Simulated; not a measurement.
# What the image correction does: V_Li in LiBr

A Li vacancy (V_Li) in LiBr (Fm3̄m), in a supercell of 54 atoms, by PBE. The same total energies are turned into formation energies twice: with the image charges screened by the host's static dielectric constant, and with no image correction.

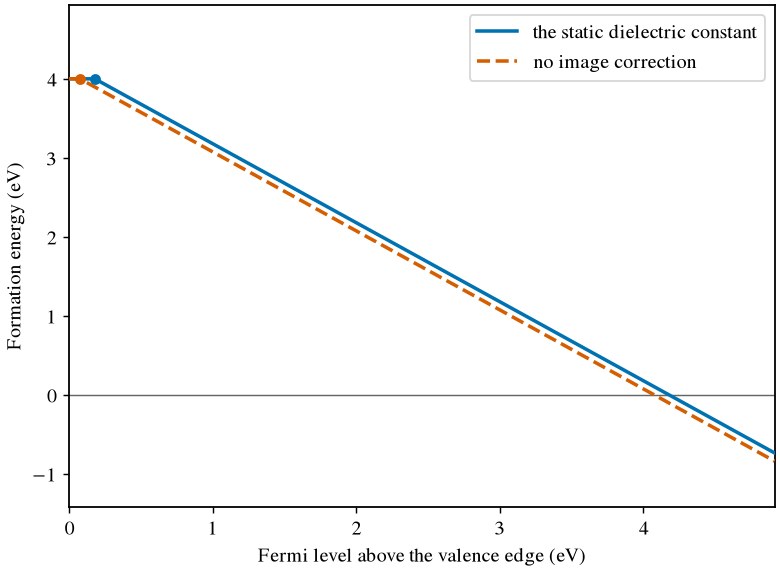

| charge state | static dielectric constant (eV) | no image correction (eV) | difference (eV) |
| --- | --- | --- | --- |
| 0 | 4.00 | 4.00 | 0.00 |
| −1 | 4.18 | 4.08 | −0.10 |

A very large dielectric constant was given, which removes the image correction; the state −1 shifts down by 0.10 eV, while the neutral one stays. ε(0/−1) moves from 0.18 to 0.08 eV above the valence edge. Energies are for the Fermi level at the valence edge, with pure elements as references.

Values given without a source come from calculations.

Wall times in the study that this comes from, which may hold more runs than are used here, all on 4 threads of Arm Neoverse V2, shared host:

| run | level | formula | atoms | charge | k-mesh | cutoff | runs | wall time |
| --- | --- | --- | --- | --- | --- | --- | --- | --- |
| relaxation of atoms | PBE | Li26Br27 | 53 | -1 | 1×1×1 | 420 eV | 1 | 15 s |
| relaxation of atoms | PBE, spin-polarised | Li26Br27 | 53 | 0 | 1×1×1 | 420 eV | 1 | 42 s |
| SCF | PBE | LiBr | 2 in the unit cell | 0 | 1×1×1 | 420 eV | 1 | 7.7 s |
| SCF and bands | PBE | LiBr | 2 | 0 | 9×9×9 | 420 eV | 2 | 0.65 to 0.7 s each |
| SCF, from a saved state | PBE | Li26Br27 | 53 | -1 | 1×1×1 to 2×2×2 | 420 eV | 9 | 3.3 to 67 s each |
| SCF, from a saved state | PBE, spin-polarised | Li26Br27 | 53 | 0 | 1×1×1 to 2×2×2 | 420 eV to 820 eV | 13 | 6.2 s to 2.2 min each |
| SCF and fields at the nuclei, from a saved state | PBE, spin-polarised | Li26Br27 | 53 | 0 | 2×2×2 | 420 eV | 1 | 2.7 min |
| SCF | PBE | LiBr | 54 | 0 | 2×2×2 | 420 eV | 1 | 14 s |
| place-levels (post-processing) | PBE | Li26Br27 | 53 | 0 | – | – | 1 | 0.21 s |
| SCF | PBE, spin-polarised | Li26Br27 | 53 | 0 | 1×1×1 | 420 eV to 820 eV | 7 | 13 to 71 s each |
| place-levels (post-processing) (altered settings) | PBE | Li26Br27 | 53 | 0 | – | – | 1 | 0.2 s |

Each time is that of one step. Some steps read the files of earlier runs, which need not all be listed here.
